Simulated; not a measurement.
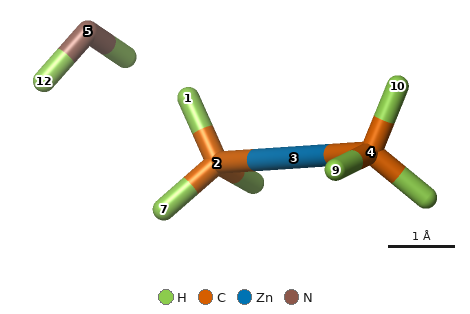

*The input geometry (stick view, seen at a tilt; atoms are numbered from 1 in the order of the input). Sticks mark near contacts.*

# Run report: C₂H₈NZn, nudged elastic band

C₂H₈NZn, multiplicity 2, computed with UKS PBE0-D4/def2-SVP.

Figures and captions count atoms from 1; the log counts them from 0 in places.

### Input
```yaml
crystal:
  periodic: [false, false, false]
  atoms:
    - {symbol: H, position_ang: [0.712409, 0.791959, -0.728545]}
    - {symbol: C, position_ang: [0.419810, -0.263019, -0.745338]}
    - {symbol: Zn, position_ang: [-0.717199, -0.663471, 0.779295]}
    - {symbol: C, position_ang: [-1.853304, -1.062702, 2.303212]}
    - {symbol: N, position_ang: [2.071994, 2.312687, -2.081602]}
    - {symbol: H, position_ang: [1.329003, -0.870483, -0.729560]}
    - {symbol: H, position_ang: [-0.100093, -0.458819, -1.687276]}
    - {symbol: H, position_ang: [-1.699339, -2.087305, 2.652386]}
    - {symbol: H, position_ang: [-2.910201, -0.952906, 2.045846]}
    - {symbol: H, position_ang: [-1.641428, -0.389561, 3.138307]}
    - {symbol: H, position_ang: [2.840061, 1.633319, -2.036004]}
    - {symbol: H, position_ang: [1.548187, 2.010202, -2.910819]}
basis:
  gaussian: {orbitals: def2-SVP}
magnetization: {spin_polarized: true, initial_magnetization: 1}
hamiltonian: {xc: pbe0, dispersion: d4}
neb:
  images: 5
  climbing: true
  max_iterations: 40
  initial_path: idpp
  final_atoms:
    - {symbol: H, position_ang: [0.911287, 1.461523, -1.549067]}
    - {symbol: C, position_ang: [0.505346, -1.752659, -1.365459]}
    - {symbol: Zn, position_ang: [-0.212113, -0.616961, 0.030935]}
    - {symbol: C, position_ang: [-1.238618, -0.053154, 1.608917]}
    - {symbol: N, position_ang: [0.825845, 1.377705, -0.543056]}
    - {symbol: H, position_ang: [1.209958, -1.424149, -2.132217]}
    - {symbol: H, position_ang: [0.263604, -2.807978, -1.492537]}
    - {symbol: H, position_ang: [-1.788170, -0.875270, 2.073594]}
    - {symbol: H, position_ang: [-1.969891, 0.718918, 1.346129]}
    - {symbol: H, position_ang: [-0.580924, 0.373348, 2.373867]}
    - {symbol: H, position_ang: [1.760467, 1.418348, -0.153357]}
    - {symbol: H, position_ang: [0.313110, 2.180230, -0.197850]}
```

Hardware: 4 CPU threads, shared host.

Launched with:
```bash
dft run in.yaml --threads 4 --pin off --events-out ev --progress --plain --max-ram 66560MiB --backend cpu
```

### The program's output
```
Functional definition: PBE0
  name "PBE0"
  cite "Adamo & Barone, J. Chem. Phys. 110, 6158 (1999) doi:10.1063/1.478522"
  cite "Perdew, Burke & Ernzerhof, Phys. Rev. Lett. 77, 3865 (1996) doi:10.1103/PhysRevLett.77.3865"
  parent pbe
  parameter a = 0.25
  parameter kappa = 0.804
  parameter beta = 0.06672455060314922
  exchange = (1 - a)*pbe_x(kappa = kappa, mu = beta*pi^2/3) + a*exact_x
  correlation = pbe_c(beta = beta)
1236 factors; integrals over basis functions are off by at most 3.7e-4 eV
mean field evaluation 1: about -52078.9773 eV, gradient 5.2e1 eV
mean field evaluation 2: about -52074.6545 eV, gradient 6.0e1 eV
mean field evaluation 4: about -52090.9402 eV, gradient 2.3e0 eV
mean field evaluation 8: about -52091.0279 eV, gradient 9.1e-2 eV
mean field evaluation 16: about -52091.0280 eV, gradient 8.1e-5 eV
mean field -52091.02800994 eV, -1914.3099707983 hartree, gradient 8.1e-5 eV, S^2 0.753095; 0 other end points of the search recorded, 0 dependent functions left out
the calculation of the forces begins
reference -52091.02804618 eV, -1914.3099721303 hartree; 29, 28 occupied and 84, 85 virtual orbitals, 1236 factors
1236 factors; integrals over basis functions are off by at most 1.1e-3 eV
mean field evaluation 32: about -52091.8120 eV, gradient 8.7e-4 eV
mean field -52091.81203795 eV, -1914.3387832962 hartree, gradient 3.4e-5 eV, S^2 0.754170; 0 other end points of the search recorded, 0 dependent functions left out
[... from here on the field's lines of each further geometry are left out, up to the last ...]
WARN: NEB end point (image 0): max|allowed force component| = 3.286e-1 eV/Å (the criterion of neb.relax_end_points is 1.000e-2). That is over neb.f_tol: it is no minimum, so the barrier can be far off. Relax it first
WARN: NEB end point (image 6): max|allowed force component| = 4.738e-1 eV/Å (the criterion of neb.relax_end_points is 1.000e-2). That is over neb.f_tol: it is no minimum, so the barrier can be far off. Relax it first
NEB iter   1: max|band force component| = 4.987e0 eV/Å  barrier→ = 2.5632 eV  barrier← = 3.3840 eV  Δτ_max = 0.2000 Å  (236 SCF iters)
NEB iter   2: max|band force component| = 4.510e0 eV/Å  barrier→ = 1.1192 eV  barrier← = 1.9400 eV  Δτ_max = 0.1998 Å  (184 SCF iters)
NEB iter   3: max|band force component| = 1.028e1 eV/Å  barrier→ = 0.8620 eV  barrier← = 1.6829 eV  Δτ_max = 0.1010 Å  (174 SCF iters)
NEB iter   4: max|band force component| = 2.593e0 eV/Å  barrier→ = 0.1127 eV  barrier← = 0.9335 eV  Δτ_max = 0.2000 Å  (175 SCF iters)
NEB iter   5: max|band force component| = 1.197e1 eV/Å  barrier→ = 1.0242 eV  barrier← = 1.8450 eV  Δτ_max = 0.1007 Å  (182 SCF iters)
NEB iter   6: max|band force component| = 4.378e0 eV/Å  barrier→ = 0.1381 eV  barrier← = 0.9589 eV  Δτ_max = 0.1994 Å  (172 SCF iters)
NEB iter   7: max|band force component| = 1.489e0 eV/Å  barrier→ = 0.0023 eV  barrier← = 0.8231 eV  Δτ_max = 0.1880 Å  (173 SCF iters)
NEB iter   8: max|band force component| = 4.800e-1 eV/Å  barrier→ = -0.0048 eV  barrier← = 0.8160 eV  CI = image 2  Δτ_max = 0.1981 Å  (175 SCF iters)
NEB iter   9: max|band force component| = 4.585e-1 eV/Å  barrier→ = -0.0069 eV  barrier← = 0.8139 eV  CI = image 2  Δτ_max = 0.1193 Å  (165 SCF iters)
NEB iter  10: max|band force component| = 2.622e-1 eV/Å  barrier→ = -0.0073 eV  barrier← = 0.8135 eV  CI = image 2  Δτ_max = 0.0658 Å  (166 SCF iters)
NEB iter  11: max|band force component| = 1.135e-1 eV/Å  barrier→ = -0.0076 eV  barrier← = 0.8132 eV  CI = image 2  Δτ_max = 0.1621 Å  (159 SCF iters)
NEB iter  12: max|band force component| = 1.523e-1 eV/Å  barrier→ = -0.0078 eV  barrier← = 0.8131 eV  CI = image 2  Δτ_max = 0.0402 Å  (162 SCF iters)
NEB iter  13: max|band force component| = 1.980e-1 eV/Å  barrier→ = -0.0078 eV  barrier← = 0.8130 eV  CI = image 2  Δτ_max = 0.0202 Å  (156 SCF iters)
NEB iter  14: max|band force component| = 2.662e-1 eV/Å  barrier→ = -0.0078 eV  barrier← = 0.8130 eV  CI = image 2  Δτ_max = 0.0101 Å  (149 SCF iters)
NEB iter  15: max|band force component| = 1.427e-1 eV/Å  barrier→ = -0.0078 eV  barrier← = 0.8130 eV  CI = image 2  Δτ_max = 0.0101 Å  (140 SCF iters)
NEB iter  16: max|band force component| = 4.690e-2 eV/Å  barrier→ = -0.0078 eV  barrier← = 0.8130 eV  CI = image 2  CI's point: of a kind that is not told: the force calls were inconclusive, a negative curvature could not be distinguished from the path's own, the only one lies far off the path, or fixed occupations may fill a level only in part  an image goes back on the path  Δτ_max = 0.4741 Å  (1691 SCF iters)
NEB iter  17: max|band force component| = 1.956e0 eV/Å  barrier→ = 0.8101 eV  barrier← = 1.6309 eV  CI = image 2  Δτ_max = 0.2000 Å  (41 SCF iters)
NEB iter  18: max|band force component| = 1.086e0 eV/Å  barrier→ = 0.4543 eV  barrier← = 1.2751 eV  CI = image 2  Δτ_max = 0.2000 Å  (173 SCF iters)
NEB iter  19: max|band force component| = 4.328e-1 eV/Å  barrier→ = 0.2660 eV  barrier← = 1.0868 eV  CI = image 2  Δτ_max = 0.1994 Å  (170 SCF iters)
NEB iter  20: max|band force component| = 2.619e-1 eV/Å  barrier→ = 0.2672 eV  barrier← = 1.0880 eV  CI = image 2  Δτ_max = 0.0917 Å  (174 SCF iters)
NEB iter  21: max|band force component| = 2.226e-1 eV/Å  barrier→ = 0.2597 eV  barrier← = 1.0805 eV  CI = image 2  Δτ_max = 0.0634 Å  (156 SCF iters)
NEB iter  22: max|band force component| = 9.399e-2 eV/Å  barrier→ = 0.2481 eV  barrier← = 1.0689 eV  CI = image 2  Δτ_max = 0.0609 Å  (163 SCF iters)
NEB iter  23: max|band force component| = 9.914e-2 eV/Å  barrier→ = 0.2397 eV  barrier← = 1.0606 eV  CI = image 2  Δτ_max = 0.0305 Å  (158 SCF iters)
NEB iter  24: max|band force component| = 9.781e-2 eV/Å  barrier→ = 0.2370 eV  barrier← = 1.0579 eV  CI = image 2  Δτ_max = 0.0310 Å  (153 SCF iters)
NEB iter  25: max|band force component| = 1.132e-1 eV/Å  barrier→ = 0.2346 eV  barrier← = 1.0554 eV  CI = image 2  Δτ_max = 0.0153 Å  (154 SCF iters)
NEB iter  26: max|band force component| = 7.286e-2 eV/Å  barrier→ = 0.2335 eV  barrier← = 1.0544 eV  CI = image 2  Δτ_max = 0.0307 Å  (150 SCF iters)
NEB iter  27: max|band force component| = 1.903e-1 eV/Å  barrier→ = 0.2317 eV  barrier← = 1.0525 eV  CI = image 2  Δτ_max = 0.0153 Å  (169 SCF iters)
NEB iter  28: max|band force component| = 6.263e-2 eV/Å  barrier→ = 0.2309 eV  barrier← = 1.0517 eV  CI = image 2  Δτ_max = 0.0305 Å  (151 SCF iters)
NEB iter  29: max|band force component| = 5.068e-2 eV/Å  barrier→ = 0.2296 eV  barrier← = 1.0504 eV  CI = image 2  Δτ_max = 0.0306 Å  (165 SCF iters)
the calculation of the forces begins
reference -52091.81124658 eV, -1914.3387542139 hartree; 29, 28 occupied and 84, 85 virtual orbitals, 1237 factors
these checks for a lower state are left out or cut short: stability, starts, cluster_reference, orbital_swaps, neighbouring_geometries, increment
1237 factors; integrals over basis functions are off by at most 1.0e-3 eV
mean field -52091.81746850 eV, -1914.3389828654 hartree, gradient 1.8e-6 eV, S^2 0.754223; 0 other end points of the search recorded, 0 dependent functions left out
the calculation of the forces begins
reference -52091.81750055 eV, -1914.3389840432 hartree; 29, 28 occupied and 84, 85 virtual orbitals, 1237 factors
NEB iter  30: max|band force component| = 4.383e-2 eV/Å  barrier→ = 0.2288 eV  barrier← = 1.0496 eV  CI = image 2  CI's point: of a kind that is not told: the force calls were inconclusive, a negative curvature could not be distinguished from the path's own, the only one lies far off the path, or fixed occupations may fill a level only in part  Δτ_max = 0.0000 Å  (1186 SCF iters)
```

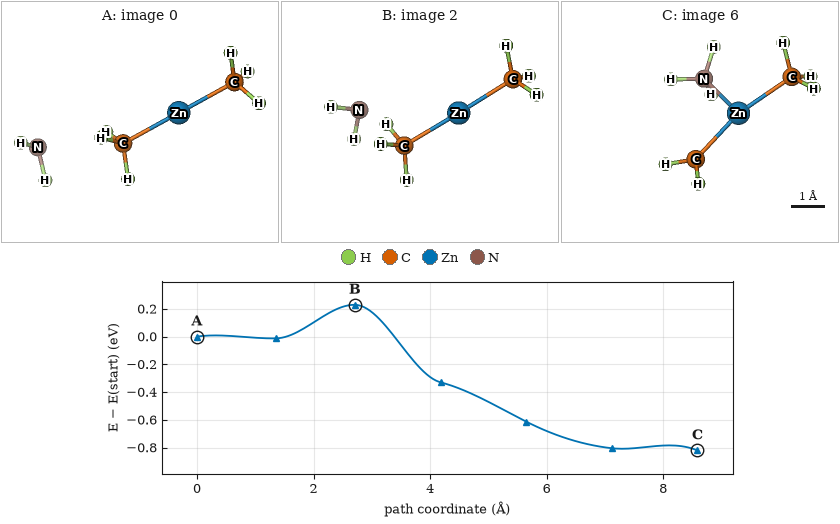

*Images of the last band (counted from 0; ball-and-stick, seen at a tilt) above the energy along the path; the line is a cubic interpolation that uses the forces.*

The highest image is number 2, 0.229 eV above the start and 1.050 eV above the end (the climbing image); the end lies 0.821 eV below the start. The path is 8.59 Å long. The band converged in 30 iterations. The end points carry forces over 0.1 eV/Å, so they aren't fully relaxed minima and the barriers are approximate.

```
Total energy: -52090.92070052 eV, -1914.3060272499 hartree
Atom 0 at     0.902482     0.642423    -1.006597 Å, force     0.012519     0.026230    -0.012268 eV/Å
Atom 1 at     0.691719    -0.618232    -0.942371 Å, force    -0.011978    -0.019359     0.011175 eV/Å
Atom 2 at    -0.536958    -0.678383     0.553953 Å, force    -0.000838     0.002413     0.001741 eV/Å
Atom 3 at    -1.764798    -0.677734     2.059038 Å, force    -0.004986     0.004982     0.006158 eV/Å
Atom 4 at     1.332156     1.844380    -1.349075 Å, force    -0.005040     0.012390     0.008129 eV/Å
Atom 5 at     1.680267    -1.082314    -0.799039 Å, force     0.008711    -0.001645     0.000467 eV/Å
Atom 6 at     0.296352    -0.908763    -1.928503 Å, force    -0.001982     0.000186    -0.007989 eV/Å
Atom 7 at    -1.983150    -1.698469     2.412042 Å, force     0.001002    -0.004454    -0.001027 eV/Å
Atom 8 at    -2.724370    -0.206637     1.789761 Å, force    -0.000406    -0.002486    -0.000038 eV/Å
Atom 9 at    -1.348502    -0.113117     2.909450 Å, force    -0.000740    -0.003071     0.000345 eV/Å
Atom 10 at     2.345979     1.670778    -1.345827 Å, force     0.003351    -0.007803    -0.002120 eV/Å
Atom 11 at     1.108723     1.825969    -2.352931 Å, force     0.000387    -0.007384    -0.004573 eV/Å
Dipole moment:     0.135584    -0.219708    -0.200610 e Å
```

### The last band as extended XYZ (Å, eV, eV/Å)
```
12
Properties=species:S:1:pos:R:3:forces:R:3 image=0 energy=-52091.14942
H     0.7124    0.7920   -0.7285    0.1087   0.2987  -0.0327
C     0.4198   -0.2630   -0.7453   -0.1869  -0.0520   0.2559
Zn   -0.7172   -0.6635    0.7793    0.0041  -0.0011  -0.0066
C    -1.8533   -1.0627    2.3032    0.1941   0.0659  -0.2582
N     2.0720    2.3127   -2.0816   -0.1093   0.3286   0.3052
H     1.3290   -0.8705   -0.7296    0.2615  -0.1596  -0.0128
H    -0.1001   -0.4588   -1.6873   -0.1287  -0.0471  -0.2744
H    -1.6993   -2.0873    2.6524    0.0262  -0.2816   0.1154
H    -2.9102   -0.9529    2.0458   -0.3023   0.0246  -0.0493
H    -1.6414   -0.3896    3.1383    0.0421   0.1764   0.2454
H     2.8401    1.6333   -2.0360    0.1546  -0.2079  -0.0696
H     1.5482    2.0102   -2.9108   -0.0640  -0.1449  -0.2184
12
Properties=species:S:1:pos:R:3:forces:R:3 image=1 energy=-52091.16254
H     0.8226    0.4947   -0.9524   -0.0002  -0.0033  -0.0001
C     0.5830   -0.5766   -0.8163   -0.0007   0.0060   0.0023
Zn   -0.6290   -0.7541    0.6941   -0.0009  -0.0008   0.0010
C    -1.8414   -0.9013    2.2091   -0.0014  -0.0010   0.0009
N     1.6667    2.3713   -1.7695    0.0028   0.0034  -0.0032
H     1.5286   -1.1205   -0.6567   -0.0007  -0.0006   0.0017
H     0.1365   -0.9486   -1.7532   -0.0018  -0.0009   0.0005
H    -2.0436   -1.9528    2.4711   -0.0001  -0.0018   0.0001
H    -2.8111   -0.4221    1.9954   -0.0009  -0.0019   0.0014
H    -1.4241   -0.4123    3.1049   -0.0014  -0.0017   0.0018
H     2.6429    2.0327   -1.7846    0.0032   0.0012  -0.0027
H     1.3689    2.1895   -2.7421    0.0023   0.0013  -0.0036
12
Properties=species:S:1:pos:R:3:forces:R:3 image=2 energy=-52090.92066
H     0.9025    0.6424   -1.0066    0.0125   0.0262  -0.0123
C     0.6917   -0.6182   -0.9424   -0.0120  -0.0194   0.0112
Zn   -0.5370   -0.6784    0.5540   -0.0008   0.0024   0.0017
C    -1.7648   -0.6777    2.0590   -0.0050   0.0050   0.0062
N     1.3322    1.8444   -1.3491   -0.0050   0.0124   0.0081
H     1.6803   -1.0823   -0.7990    0.0087  -0.0016   0.0005
H     0.2964   -0.9088   -1.9285   -0.0020   0.0002  -0.0080
H    -1.9831   -1.6985    2.4120    0.0010  -0.0045  -0.0010
H    -2.7244   -0.2066    1.7898   -0.0004  -0.0025   0.0000
H    -1.3485   -0.1131    2.9095   -0.0007  -0.0031   0.0003
H     2.3460    1.6708   -1.3458    0.0034  -0.0078  -0.0021
H     1.1087    1.8260   -2.3529    0.0004  -0.0074  -0.0046
12
Properties=species:S:1:pos:R:3:forces:R:3 image=3 energy=-52091.47948
H     1.1655    0.7441   -1.2601    0.0272   0.0537  -0.0249
C     0.6947   -1.2973   -0.9698   -0.0129  -0.0181   0.0213
Zn   -0.4729   -0.7225    0.4539   -0.0173  -0.0435   0.0110
C    -1.7120   -0.4622    1.9294    0.0166   0.0118  -0.0153
N     1.1282    1.7548   -1.0895   -0.0125  -0.0198   0.0122
H     1.7553   -1.5497   -0.8280    0.0200  -0.0598  -0.0132
H     0.3887   -1.3984   -2.0208   -0.0042  -0.0556  -0.0233
H    -1.9855   -1.4390    2.3626    0.0055   0.0001  -0.0028
H    -2.6469    0.0228    1.6062    0.0072   0.0299  -0.0198
H    -1.2843    0.1477    2.7404    0.0202   0.0315  -0.0116
H     2.0978    2.0338   -0.9369   -0.0189   0.0343   0.0389
H     0.8713    2.1658   -1.9874   -0.0308   0.0356   0.0276
12
Properties=species:S:1:pos:R:3:forces:R:3 image=4 energy=-52091.76272
H     1.3479    0.6859   -1.4180    0.0217   0.0063  -0.0247
C     0.7537   -1.5473   -0.9806    0.0078  -0.0238  -0.0128
Zn   -0.2741   -0.4406    0.2611    0.0367   0.0241  -0.0381
C    -1.5647   -0.1207    1.7119    0.0372   0.0347  -0.0406
N     0.9181    1.4346   -0.8698   -0.0437  -0.0371   0.0458
H     1.7497   -1.9666   -0.7678    0.0029  -0.0584  -0.0073
H     0.4187   -1.8308   -1.9909    0.0016  -0.0561  -0.0064
H    -1.8488   -1.0911    2.1573    0.0352   0.0351  -0.0349
H    -2.4993    0.3488    1.3614    0.0304   0.0359  -0.0319
H    -1.1743    0.5051    2.5309    0.0318   0.0373  -0.0263
H     1.6893    1.9564   -0.4511   -0.0811   0.0012   0.0893
H     0.4838    2.0659   -1.5445   -0.0806   0.0007   0.0880
12
Properties=species:S:1:pos:R:3:forces:R:3 image=5 energy=-52091.95452
H     1.4899    0.8982   -1.4388   -0.0030   0.0116  -0.0084
C     0.7501   -1.8527   -0.9273    0.0094  -0.0299  -0.0173
Zn   -0.1937   -0.5240    0.1421   -0.0087   0.0103   0.0029
C    -1.4769    0.1461    1.4782    0.0131   0.0088  -0.0047
N     0.8657    1.2863   -0.7317    0.0014   0.0108   0.0271
H     1.8477   -1.9238   -1.0105    0.0091   0.0091  -0.0141
H     0.2775   -2.6667   -1.4978   -0.0106  -0.0301   0.0146
H    -1.9384   -0.6766    2.0494    0.0016   0.0056  -0.0083
H    -2.3031    0.7157    1.0176    0.0090   0.0085  -0.0104
H    -1.0012    0.8180    2.2142    0.0073   0.0048  -0.0131
H     1.4372    1.8363   -0.0902   -0.0221  -0.0025   0.0124
H     0.2452    1.9430   -1.2053   -0.0066  -0.0070   0.0193
12
Properties=species:S:1:pos:R:3:forces:R:3 image=6 energy=-52091.97024
H     0.8329    1.5093   -1.5474    0.0622   0.0418  -0.2448
C     0.9435   -1.7118   -1.1710   -0.1883   0.2045   0.2207
Zn   -0.1097   -0.6416    0.0537    0.0343   0.1665  -0.0232
C    -1.3925   -0.1771    1.4680    0.2379  -0.0751  -0.2624
N     0.6453    1.4674   -0.5526   -0.1842  -0.4738   0.1383
H     1.6691   -1.3095   -1.8809    0.2450   0.1142  -0.2407
H     0.8955   -2.7983   -1.2448   -0.0064  -0.3674  -0.0353
H    -1.8497   -1.0548    1.9312   -0.1431  -0.2439   0.1456
H    -2.2052    0.4420    1.0729   -0.2369   0.1736  -0.0797
H    -0.9082    0.3974    2.2648    0.1057   0.1613   0.2363
H     1.5084    1.6895   -0.0701    0.2161   0.0896   0.0967
H    -0.0294    2.1874   -0.3239   -0.1424   0.2087   0.0485
```

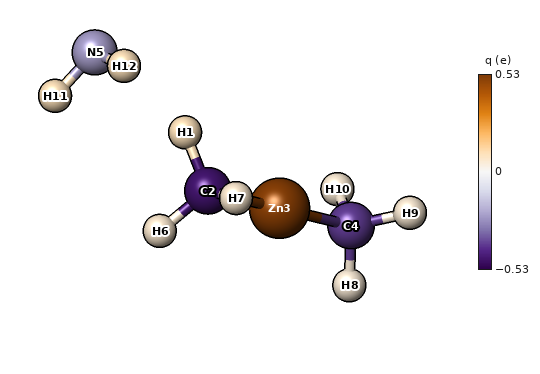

*Mulliken charges, as the colour of each atom (ball-and-stick view, seen at a tilt; atoms are numbered from 1 in the order of the input).*

By element: H +0.05 to +0.10, C −0.47 to −0.39, Zn +0.51 and N −0.24 e.

### Key numbers

| quantity | value |
| --- | --- |
| outcome | converged |
| barrier, forward | 0.229 eV |
| barrier, backward | 1.050 eV |
| dipole moment (one image of the band) | 1.57 D |
| wall time | 13 min (CPU time 34 min) |
| peak memory | 0.6 GiB |

Hardware used: 4 threads of AMD EPYC 7R13. The machine was shared, and the program was a development build.
